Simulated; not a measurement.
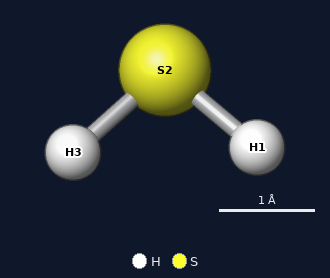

**Figure 1.** The structure as given in the input (ball-and-stick view, seen at a tilt; atoms are numbered from 1 in the order of the input).

**Run report: H2S, geometry relaxation**

The run: geometry relaxation of H2S. Method and program: RKS PBE0-D4/def2-TZVP.

Figures and captions count atoms from 1; the log counts them from 0 in places.

### Output
```
Functional definition: PBE0
  name "PBE0"
  cite "Adamo & Barone, J. Chem. Phys. 110, 6158 (1999) doi:10.1063/1.478522"
  cite "Perdew, Burke & Ernzerhof, Phys. Rev. Lett. 77, 3865 (1996) doi:10.1103/PhysRevLett.77.3865"
  parent pbe
  parameter a = 0.25
  parameter kappa = 0.804
  parameter beta = 0.06672455060314922
  exchange = (1 - a)*pbe_x(kappa = kappa, mu = beta*pi^2/3) + a*exact_x
  correlation = pbe_c(beta = beta)
359 factors; their error is unknown
mean field evaluation 1: about -10864.0302 eV, gradient 1.2e1 eV
mean field evaluation 2: about -10864.1819 eV, gradient 1.1e1 eV
mean field evaluation 4: about -10864.4264 eV, gradient 2.6e-1 eV
mean field evaluation 8: about -10864.4502 eV, gradient 8.2e-4 eV
mean field -10864.45023094 eV, -399.2611817983 hartree, gradient 4.9e-5 eV, S^2 0.000000; 0 other end points of the search recorded, 0 dependent functions left out
the calculation of the forces begins
reference -10864.45024747 eV, -399.2611824055 hartree; 9, 9 occupied and 40, 40 virtual orbitals, 359 factors
relax step   1: F+E_penalty+E_count = -10864.46241304 eV  Δ(F+E_penalty+E_count) = +0.000e0 eV  max|allowed force component| = 7.573e-2 eV/Å  Δτ_max = 0.0000 Å  (21 SCF iters, accepted)
these checks for a lower state are left out or cut short: starts, cluster_reference, orbital_swaps, neighbouring_geometries, increment
359 factors; their error is unknown
mean field evaluation 16: about -10864.4504 eV, gradient 1.7e-4 eV
mean field -10864.45042953 eV, -399.2611890964 hartree, gradient 1.2e-5 eV, S^2 0.000000; 0 other end points of the search recorded, 0 dependent functions left out
the calculation of the forces begins
reference -10864.45044605 eV, -399.2611897034 hartree; 9, 9 occupied and 40, 40 virtual orbitals, 359 factors
relax step   2: F+E_penalty+E_count = -10864.46261086 eV  Δ(F+E_penalty+E_count) = -1.978e-4 eV  max|allowed force component| = 3.445e-2 eV/Å  Δτ_max = 0.0026 Å  (20 SCF iters, accepted)
these checks for a lower state are left out or cut short: starts, cluster_reference, orbital_swaps, neighbouring_geometries, increment
359 factors; their error is unknown
mean field -10864.45046320 eV, -399.2611903334 hartree, gradient 1.2e-5 eV, S^2 0.000000; 0 other end points of the search recorded, 0 dependent functions left out
the calculation of the forces begins
reference -10864.45047970 eV, -399.2611909401 hartree; 9, 9 occupied and 40, 40 virtual orbitals, 359 factors
relax step   3: F+E_penalty+E_count = -10864.46264266 eV  Δ(F+E_penalty+E_count) = -3.180e-5 eV  max|allowed force component| = 6.307e-4 eV/Å  Δτ_max = 0.0008 Å  (19 SCF iters, accepted)
359 factors; their error is unknown
mean field evaluation 32: about -10864.4266 eV, gradient 2.6e-1 eV
```

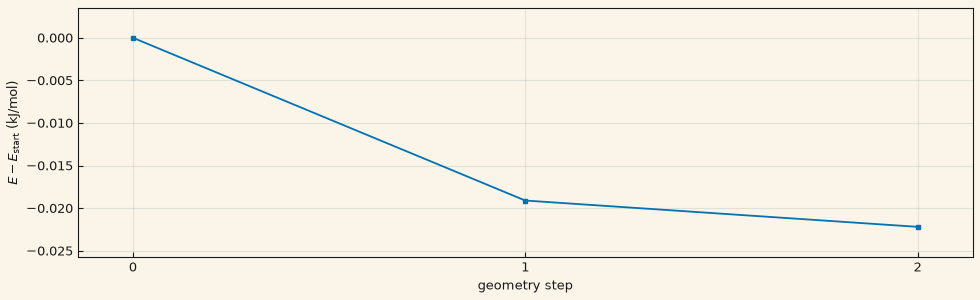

**Figure 2.** Progress of the relaxation, step by step (the first geometry is step 0 here and step 1 in the log). The atoms keep their places after the best rigid fit (all moves are under 0.005 Å). After 2 geometry steps the energy has fallen by 0.02 kJ/mol. Largest force component: 0.076 eV/Å at the start, 0.00063 eV/Å at the end.

```
mean field -10864.45046320 eV, -399.2611903334 hartree, gradient 1.2e-5 eV, S^2 0.000000; 1 other end points of the search recorded, 0 dependent functions left out
the calculation of the forces begins
reference -10864.45047970 eV, -399.2611909401 hartree; 9, 9 occupied and 40, 40 virtual orbitals, 359 factors
Total energy: -10864.46265917 eV, -399.2616385273 hartree
Atom 0 at    -0.458063     1.459976     2.335611 Å, force     0.000254     0.000256     0.000171 eV/Å
Atom 1 at    -1.342375     1.176569     1.367687 Å, force    -0.000425    -0.000631    -0.000163 eV/Å
Atom 2 at    -1.200766     2.387555     0.808524 Å, force     0.000171     0.000375    -0.000008 eV/Å
Dipole moment:     0.133626     0.194645     0.053241 e Å
```

### Trajectory as extended XYZ (Å, eV, eV/Å), 3 frames, from step=1 to step=3
```
3
Properties=species:S:1:pos:R:3:forces:R:3 step=1 energy=-10864.46241
H    -0.4567    1.4589    2.3380   -0.0491  -0.0083  -0.0582
S    -1.3428    1.1760    1.3675    0.0516   0.0757   0.0201
H    -1.2017    2.3893    0.8063   -0.0025  -0.0674   0.0381
3
Properties=species:S:1:pos:R:3:forces:R:3 step=2 energy=-10864.46261
H    -0.4577    1.4601    2.3360   -0.0188  -0.0082  -0.0193
S    -1.3428    1.1759    1.3675    0.0235   0.0344   0.0092
H    -1.2007    2.3880    0.8083   -0.0047  -0.0262   0.0101
3
Properties=species:S:1:pos:R:3:forces:R:3 step=3 energy=-10864.46264
H    -0.4581    1.4600    2.3356    0.0003   0.0003   0.0002
S    -1.3424    1.1766    1.3677   -0.0004  -0.0006  -0.0002
H    -1.2008    2.3876    0.8085    0.0002   0.0004   0.0000
```

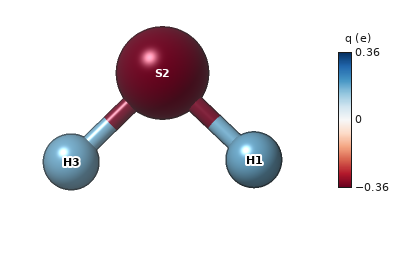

**Figure 3.** Mulliken charges, as the colour of each atom (ball-and-stick view, seen on its broad side; atoms are numbered from 1 in the order of the input). By element: H +0.17 and S −0.35 e.

The run was set up as follows.

### The input
```yaml
crystal:
  periodic: [false, false, false]
  atoms:
    - {symbol: H, position_ang: [-0.456747, 1.458877, 2.337984]}
    - {symbol: S, position_ang: [-1.342779, 1.175968, 1.367533]}
    - {symbol: H, position_ang: [-1.201678, 2.389255, 0.806305]}
basis:
  gaussian: {orbitals: def2-TZVP}
hamiltonian: {xc: pbe0, dispersion: d4}
relax: {f_tol: 0.005, max_steps: 200}
```

Command:
```bash
dft run in.yaml --threads 8 --pin off --events-out ev --progress --plain --max-ram 19148MiB
```

### Results in brief

```tsv
quantity	value
outcome	converged
total energy	−10864.4627 eV
mean-field energy	−10864.4505 eV
dispersion energy	−0.0122 eV
SCF solution under orbital rotations	stable
largest force (length of the vector) at the end	0.001 eV/Å
dipole moment	1.16 D
hardware	8 threads of Arm Neoverse V1, 23 GiB of memory available, shared host
peak memory	0.61 GiB
```

The PBE0-D4/def2-TZVP relaxation behind this (3 atoms in its input) needed 0.5 s (wall time) on 8 threads of Arm Neoverse V1. The machine was shared with other jobs. The program was a development build.
